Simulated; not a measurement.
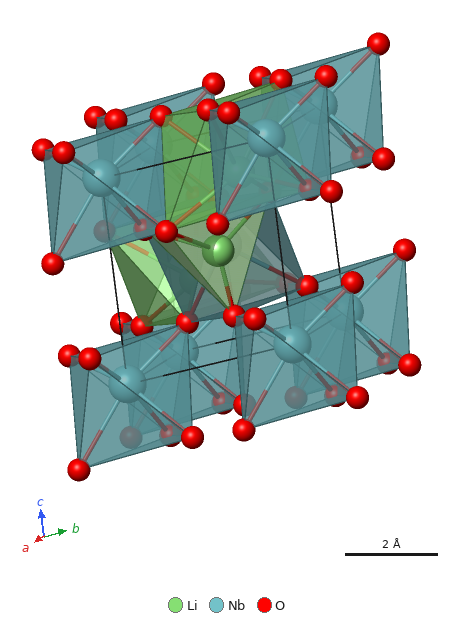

The structure as given in the input (polyhedral view of the reduced cell, seen slightly off an axis; polyhedra are completed across the faces of the cell).

**Li3Nb2O6 (charge +1): single-point calculation**

- system: Li3Nb2O6 (defect cell, 11 atoms in the cell, total charge +1)
- method: DFT PBE, scalar-relativistic, plane waves, PAW, PAW set soft_1, no spin polarisation

The structure derives from an entry of the Crystallography Open Database. Figures and captions count atoms from 1; the log counts them from 0 in places.

What the program printed:
```
Engine: dft, aarch64-unknown-linux-gnu
Pseudopotentials: kind: paw
Pseudopotential: Li, paw, valence charge 3, recommended cutoff 420 eV (normal), [file]
Pseudopotential: Nb, paw, valence charge 13, recommended cutoff 420 eV (normal), [file]
Pseudopotential: O, paw, valence charge 6, recommended cutoff 420 eV (normal), [file]
Functional definition: PBE
  parameter kappa = 0.804
  parameter beta = 0.06672455060314922
  exchange = pbe_x(kappa = kappa, mu = beta*pi^2/3)
  correlation = pbe_c(beta = beta)
Crystal: 11 atoms, lattice volume = 108.996 Å³
Basis set: ecut = 420 eV, 2139 PW (Γ), exchange–correlation on 80×80×80 points (8 copies of the dense FFT grid, shifted against one another)
Bands: 46, of which v1, the nominal top of the filled ones, is band 35 counted from 1 (34 counted from 0)
Symmetry: 1 space group operations
Space group: P1 (ITA 1), of the structure as read, at distance tolerance 4.8e-5 Å
k-points: 112 of 216 (time reversal used)
Non-local potential: Li, projectors of the file, l = 0: 3, l = 1: 2, l = 2: 1
Non-local potential: Nb, projectors of the file, l = 0: 3, l = 1: 2, l = 2: 2, l = 3: 1
Non-local potential: O, projectors of the file, l = 0: 2, l = 1: 2, l = 2: 1
PAW form: soft (Blöchl's): semilocal exchange-correlation on the pseudo side does not see the compensation charge
PAW one-centre angular grid: Li, 110 points (default); XC on 96 Gauss nodes
PAW one-centre angular grid: Nb, 590 points (default); XC on 64 Gauss nodes
PAW one-centre angular grid: O, 110 points (default); XC on 64 Gauss nodes
Initial density: superposition of atomic densities (chi_scale 0.1, normalization cell, long waves kept (reshape's long-wave potential 0.01 eV rms))
Initial wavefunctions: pseudopotential atomic-orbital guess
Functional: x = pbe(κ = 0.804, μ = 0.2195149727645171), c = pbe(β = 0.06672455060314922)
SCF iter   1: F=—  HF=-13145.372320 eV  |F-HF|=—  |Δ(HF+E_count)|=         —  Δρ=1.07e-1  dr2=1.25e1  ethr=3.10e-3  ⟨swp⟩=6.0  Hψ=20343  notcnv=0  defer=14
preconditioner: auto → Resta (q_TF=auto, 2.534 Å⁻¹)  ε∞=4.8  [insulator: Δε(μ)=3.484 eV  Ē_g=12.574 eV  σ=0.050 eV  W_gap=1.00  n_scr=26 (ndim 8)  ℏωp=24.6 eV  f_vac=0.000  D(μ)=0.00/eV (n_scr^D=0)  ε∞_Penn≈4.8]
SCF iter   2: F=—  HF=-13142.843679 eV  |F-HF|=—  |Δ(HF+E_count)|=    2.53e0  Δρ=4.88e-2  dr2=2.95e0  ethr=3.10e-3  ⟨swp⟩=2.0  Hψ=9416  notcnv=0  defer=557
SCF iter   3: F=—  HF=-13142.283395 eV  |F-HF|=—  |Δ(HF+E_count)|=   5.60e-1  Δρ=1.01e-2  dr2=1.25e-1  ethr=3.10e-3  ⟨swp⟩=2.0  Hψ=7334  notcnv=0  defer=557
SCF iter   4: F=—  HF=-13142.288655 eV  |F-HF|=—  |Δ(HF+E_count)|=   5.26e-3  Δρ=1.92e-3  dr2=4.84e-3  ethr=1.79e-4  ⟨swp⟩=2.6  Hψ=9277  notcnv=0  defer=557
SCF iter   5: F=—  HF=-13142.292463 eV  |F-HF|=—  |Δ(HF+E_count)|=   3.81e-3  Δρ=5.07e-4  dr2=4.23e-4  ethr=6.91e-6  ⟨swp⟩=2.0  Hψ=7134  notcnv=0  defer=557
SCF iter   6: F=—  HF=-13142.292797 eV  |F-HF|=—  |Δ(HF+E_count)|=   3.35e-4  Δρ=1.67e-4  dr2=3.29e-5  ethr=6.05e-7  ⟨swp⟩=2.0  Hψ=6948  notcnv=0  defer=557
SCF iter   7: F=—  HF=-13142.292817 eV  |F-HF|=—  |Δ(HF+E_count)|=   1.94e-5  Δρ=3.70e-5  dr2=1.77e-6  ethr=4.70e-8  ⟨swp⟩=2.0  Hψ=6949  notcnv=0  defer=557
SCF iter   8: F=—  HF=-13142.292818 eV  |F-HF|=—  |Δ(HF+E_count)|=   1.74e-6  Δρ=9.78e-6  dr2=1.43e-7  ethr=2.53e-9  ⟨swp⟩=2.0  Hψ=7976  notcnv=0  defer=557
SCF iter   9: F=-13142.292819 eV  HF=-13142.292819 eV  |F-HF|=4.08e-9  |Δ(HF+E_count)|=   1.47e-7  Δρ=2.38e-6  dr2=7.25e-9  ethr=1.43e-10  ⟨swp⟩=15.4  Hψ=35603  notcnv=0
SCF 1 converged in 9 iterations: F = -13142.292819 eV  dr2 = 7.25e-9
  greatest PAW one-centre occupation: 1.001 electrons in one spin orbital (limit 2), on the Li atom at site 10 (counted from 0), in its partial waves of l = 0
```

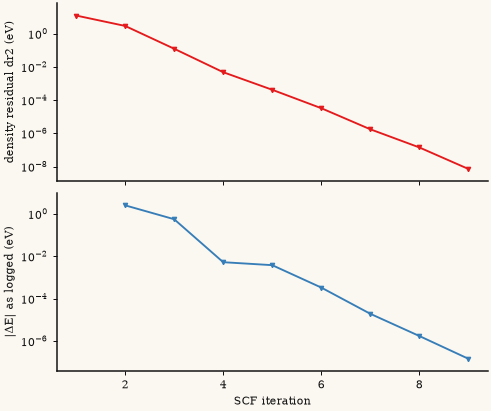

Convergence of the self-consistent field: density residual dr2 and size of the energy change against the SCF iteration. The residual falls at every step.

```
SCF converged after 9 iterations
Free energy (F): -13142.292819 eV
Harris-Foulkes:  -13142.292819 eV  (|F-HF|=4.08e-9)
Internal energy: -13142.292819 eV  (E = F + TS)
E sigma→0 (E₀):  -13142.292819 eV
Fermi energy:    9.096005 eV
--- Per-component energies (eV) ---
  E_band       = -588.885368
  E_kinetic    = 1801.951694
  E_local      = -4282.916598  (includes V_loc(G=0)·N_el)
  E_nonlocal   = 433.413983
  E_hartree    = 1489.861757
  E_xc         = -784.056592
  E_vxc        = -978.788042  (∫ρ·V_xc dr)
  E_paw        = -7208.293316  (= ΣΔE_a)
  E_vpaw       = -542.275444  (= ΣTr[D̂ρ^β])
  E_aug_tail   = 0.005472  (compensation charges beyond the density's cutoff)
  E_ewald      = -4592.259217
  E_smearing   = -0.000000  (= −TS)
  E_closure    = 0.000000  (closes the sum)
  E_deformation_potential = 18.560449  (in the stress; not in F)
  Σ components = -13142.292819   (vs F -13142.292819, Δ=0.00e0)
--- Forces (eV/Å), atoms counted from 1 ---
  atom   1  Li    -0.76042078    -0.01827503     1.02879013
  atom   2  Li     0.63831919     0.73352500    -0.54857020
  atom   3  Nb    -1.27119609     0.38809418    -0.03920115
  atom   4  Nb     5.12750407    -5.95310916    -0.53606552
  atom   5  O      0.26629804    -0.18713456     0.03977347
  atom   6  O      0.09155621     0.29293805    -0.02392090
  atom   7  O      1.03979183    -0.32390977    -2.59070654
  atom   8  O      0.07023712     0.74372084    -0.36266301
  atom   9  O     -0.71812286     0.01062666    -0.44199080
  atom  10  O      0.10152219    -0.79995744    -0.36602084
  atom  11  Li    -4.58550007     5.11347480     3.84058473
  max |Σ_I F_I| component: 1.11e-5 eV/Å
--- Stress (GPa, compression-positive) ---
       19.217131      -9.547317      -1.838600
       -9.547328      18.497270       0.370693
       -1.838617       0.370666      18.898541
  P = ⅓ Tr σ = 18.8710 GPa (188.710 kbar)
--- Band table (eV; the first three rows and the last of 112) ---
  k-point 0: bands = ["-46.9255", "-46.6256", "-36.7167", "-35.1459", "-34.9488", "-23.3593", "-23.0772", "-23.0003", "-22.8706", "-22.7949", "-22.7412", "-9.5232", "-9.0409", "-8.8110", "-8.2923", "-7.7816", "-7.6604", "2.7348", "3.1143", "3.1841", "3.3538", "3.4952", "4.1085", "5.1643", "5.3760", "5.4309", "5.9486", "6.0043", "6.3385", "6.4455", "6.7141", "6.7794", "6.9427", "7.2758", "7.4626", "10.7670", "10.9674", "11.3686", "12.2122", "12.4500", "12.6586", "14.7014", "14.7478", "14.9195", "16.9834", "17.1577"]
  k-point 1: bands = ["-46.9254", "-46.6256", "-36.7171", "-35.1459", "-34.9488", "-23.3556", "-23.0734", "-22.9926", "-22.8748", "-22.8001", "-22.7480", "-9.4411", "-8.9878", "-8.7645", "-8.3644", "-7.8490", "-7.7423", "2.8321", "3.1147", "3.2344", "3.5754", "3.6891", "4.1952", "4.8899", "5.0573", "5.2373", "5.8408", "6.0521", "6.2944", "6.5111", "6.6963", "6.8610", "6.9964", "7.2084", "7.4009", "10.8257", "11.0601", "11.2752", "12.2548", "12.5208", "12.6454", "14.6904", "14.9911", "15.0578", "16.8878", "17.0972"]
  k-point 2: bands = ["-46.9252", "-46.6257", "-36.7179", "-35.1459", "-34.9489", "-23.3481", "-23.0653", "-22.9750", "-22.8848", "-22.8106", "-22.7629", "-9.2230", "-8.8534", "-8.6641", "-8.5404", "-8.0175", "-7.9297", "3.0893", "3.2423", "3.5391", "3.9271", "4.0249", "4.2930", "4.4052", "4.6588", "4.8979", "5.5198", "5.7569", "6.2527", "6.4860", "6.7671", "6.9397", "6.9895", "7.1131", "7.3796", "10.9952", "11.2361", "11.5138", "12.0157", "12.4664", "12.5427", "14.8738", "15.3632", "15.7056", "16.6924", "16.8837"]
  k-point 111: bands = ["-46.9253", "-46.6257", "-36.7169", "-35.1460", "-34.9488", "-23.3520", "-23.0584", "-22.9646", "-22.8906", "-22.8134", "-22.7723", "-9.0528", "-8.8995", "-8.5791", "-8.5137", "-8.2326", "-7.9924", "3.4284", "3.7898", "3.8682", "4.0434", "4.2213", "4.3041", "4.5515", "4.6292", "4.8185", "4.9386", "5.1306", "5.2479", "6.3766", "6.7430", "6.8692", "7.0109", "7.0872", "7.3192", "11.3771", "11.9725", "11.9931", "12.0757", "12.2538", "12.3297", "15.4192", "15.8121", "15.8380", "15.9920", "16.2404"]
```

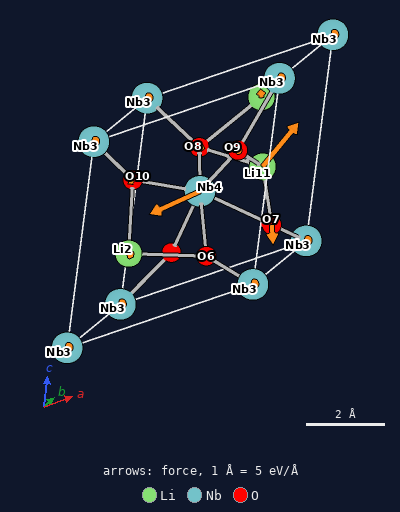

Forces on the atoms as orange arrows (ball-and-stick view of the reduced cell, seen slightly off an axis; atoms are numbered from 1 in the order of the input); the smallest are left out. The largest act on Nb4 (7.88 eV/Å); Li11 (7.87 eV/Å); O7 (2.81 eV/Å). The geometry is not a stationary point of this energy.

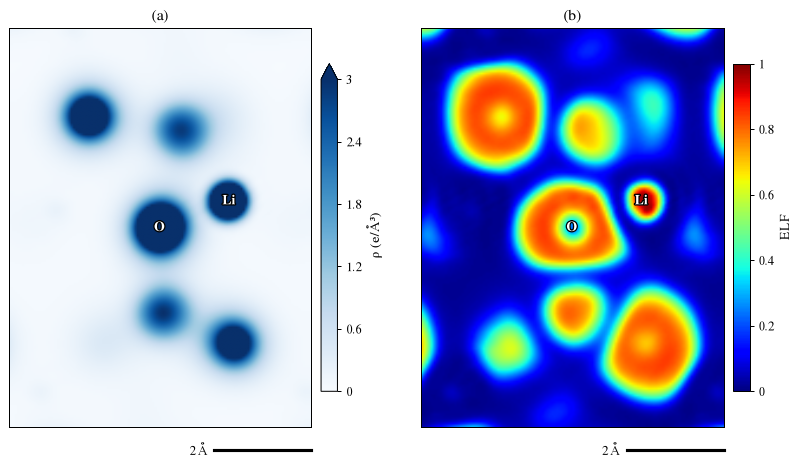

(a) valence pseudo-density; (b) ELF on the (101̄) plane of the calculation cell. The section cuts through O and Li sites. Li–O (1.53 Å): the density is about 1 e/Å³ at the midpoint; the ELF is about 0.65 at the midpoint. Away from the nuclei the density in this plane falls to 0.02 e/Å³ at its lowest. The strong features right at Li lie inside the PAW spheres (semicore, d or f shells) and say nothing about bonding. Core electrons are frozen (PAW), so the fields are smoothed inside the atomic spheres.

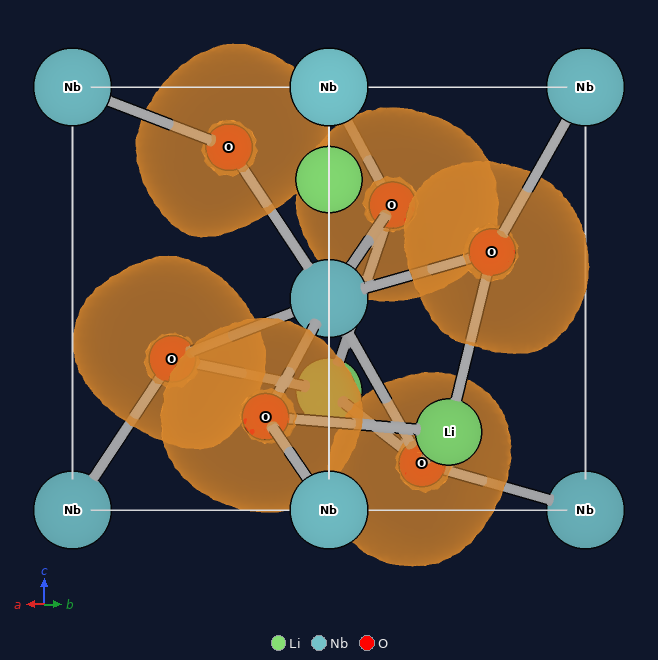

Isosurface of the ELF at 0.6 (orange), seen along [110]. Only the valence region is drawn (cores and ρ < 0.01 e/Å³ removed). Sticks mark near contacts. The outline is the calculation cell. Values along the shortest contacts: Li–O (1.53 Å): the ELF is about 0.65 at the midpoint. Nb–O (1.88 Å): the ELF peaks at about 0.80 in the valence shell of O, 0.5 Å from its nucleus, and drops to about 0.30 between the two atoms.

The run was set up as follows.

The input:
```yaml
crystal:
  lattice:
    - [2.5949299914, 1.4981835291, 4.6726974601]
    - [-2.5949299914, 1.4981835291, 4.6726974601]
    - [0.0, -2.9963670581, 4.6726974601]
  atoms:
    - { symbol: Li, position: [0.2816176662, 0.2816176662, 0.2816176662] }
    - { symbol: Li, position: [0.7816176662, 0.7816176662, 0.7816176662] }
    - { symbol: Nb, position: [0.000479171, 0.000479171, 0.000479171] }
    - { symbol: Nb, position: [0.500479171, 0.500479171, 0.500479171] }
    - { symbol: O, position: [0.1105327098, 0.3579855023, 0.7210549507] }
    - { symbol: O, position: [0.7210549507, 0.1105327098, 0.3579855023] }
    - { symbol: O, position: [0.3579855023, 0.7210549507, 0.1105327098] }
    - { symbol: O, position: [0.2210549507, 0.8579855023, 0.6105327098] }
    - { symbol: O, position: [0.8579855023, 0.6105327098, 0.2210549507] }
    - { symbol: O, position: [0.6105327098, 0.2210549507, 0.8579855023] }
    - { symbol: Li, position: [0.4292481607, -0.1046119801, 0.184865779] }
total_charge: 1
basis:
  ecutwfc: 420
kpoints:
  mp_grid: { grid: [6, 6, 6] }
hamiltonian:
  xc: pbe
  pseudopotentials: { kind: paw, paw: { folder: soft_1 } }
scf:
  occupations: { method: gaussian, width: 0.05 }
output:
  forces: true
  stress: true
  eigenvalues: true
  write_density: true
  write_potential: true
  elf: true
  volumetric_format: npy
```

Launch command:
```bash
dft run input.yaml --threads 4 --pin off --max-ram 8192MiB --backend cpu --events-out ev --progress --plain --runs-dir out
```

Results in brief:

| quantity | value |
| --- | --- |
| outcome | converged |
| electrons treated | 70 |
| free energy | −13142.2928 eV |
| Fermi energy | 9.096 eV |
| gap on the k-point mesh | 3.25 eV |
| pressure | 18.87 GPa |
| largest force (length of the vector) | 7.875 eV/Å |
| hardware | 4 threads of Arm Neoverse N1, 98 GiB of memory available, shared host |
| wall time | 39 s (CPU time 2.6 min) |
| peak memory | 0.7 GiB |
